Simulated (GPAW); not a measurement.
# Band structure of TlBr

TlBr (space group Pm3̄m, No. 221), a = 3.980 Å. These bands were computed with PBE in GPAW (a plane-wave cutoff of 450 eV). Dots are the computed points. Zero is the top of the valence band.

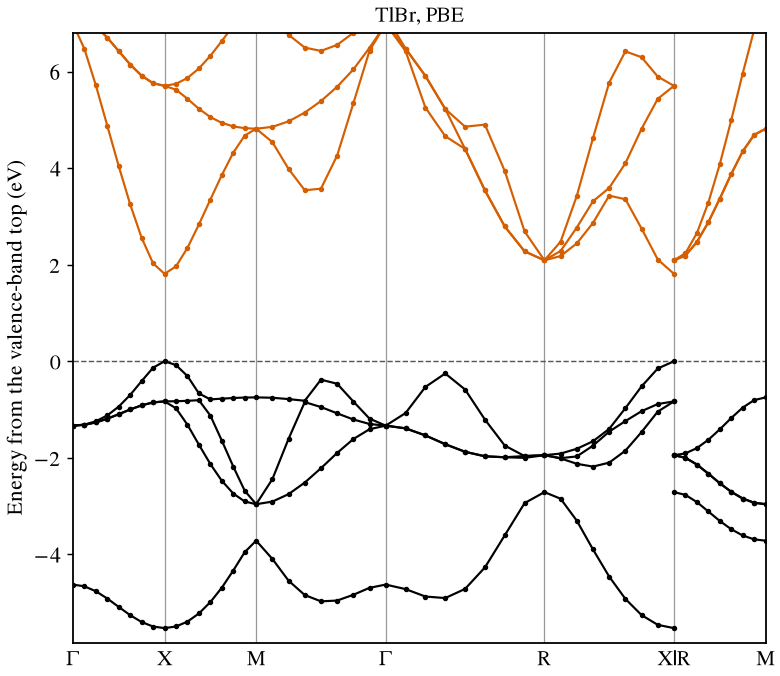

Both band edges lie at X on this path. The smallest gap on the path, 1.81 eV, is a vertical one to within 0.01 eV. The uppermost set of filled bands, four in number, spans 5.5 eV on these lines. PBE as a rule gives too small a gap, so the measured one is probably larger. Spin–orbit coupling is left out; with Tl in the crystal it would split and shift some of these bands, gaps included.

Measured cost of this study's runs, whether or not they are used above (GPAW, PBE, TlBr, 2 atoms, cutoff 450 eV), all on 12 MPI ranks of AMD EPYC 7R43 (Zen 3), shared host:

| run | k-mesh | wall time |
| --- | --- | --- |
| SCF | 6×6×6 | 45 s |
| bands | – | 34 s |

Each time is that of one step. Some steps read the files of earlier runs, which need not all be listed here.
